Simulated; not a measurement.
# Phonon branches of HfO₂

HfO₂ in the monoclinic space group P2₁/c, a = 5.097 Å, b = 5.178 Å, c = 5.272 Å and β = 99.6°. Frequencies computed with PBEsol by linear response on a 2 × 2 × 2 mesh of wavevectors (a plane-wave cutoff of 420 eV and 4 × 4 × 4 k-points), at the computed lattice constants. The density of states beside it is slightly smoothed.

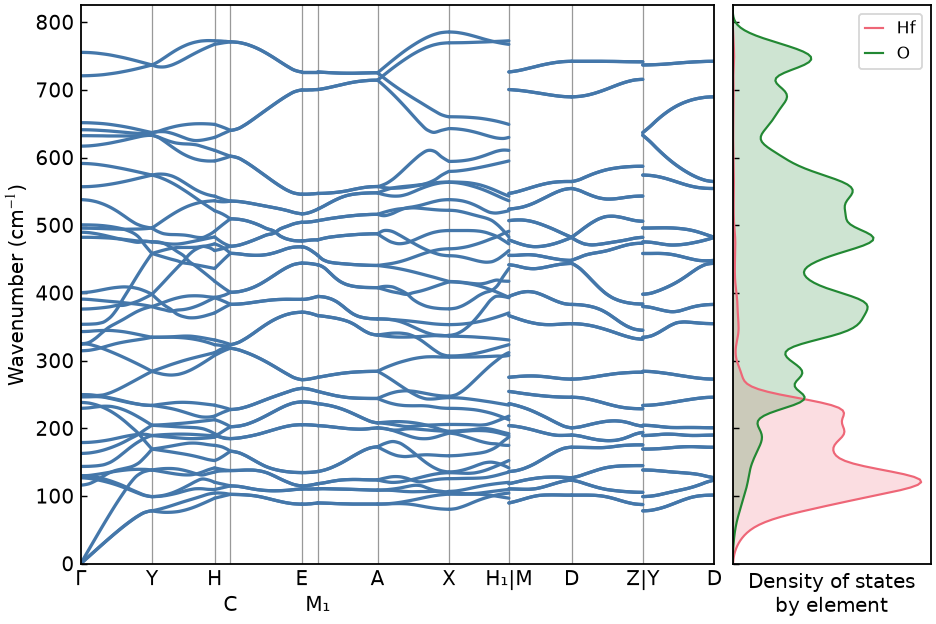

**How many atoms does the primitive cell hold, judging by the number of branches?** 12: there are 36 branches, three for each atom.

**What is the highest frequency on the path, in cm⁻¹ and in meV?** 786 cm⁻¹, which is 97.4 meV.

In the lowest 30 % of the frequency range Hf has 85 % of the density of states, in the highest quarter O has 98 %.

The run (DFPT phonons, PBEsol, HfO2, 12 atoms, k-mesh 4×4×4, cutoff 420 eV, q-mesh 2×2×2) took 13 s on 1 × NVIDIA GB200 (shared by up to 2 runs) with 16 threads of Arm Neoverse V2, shared host.
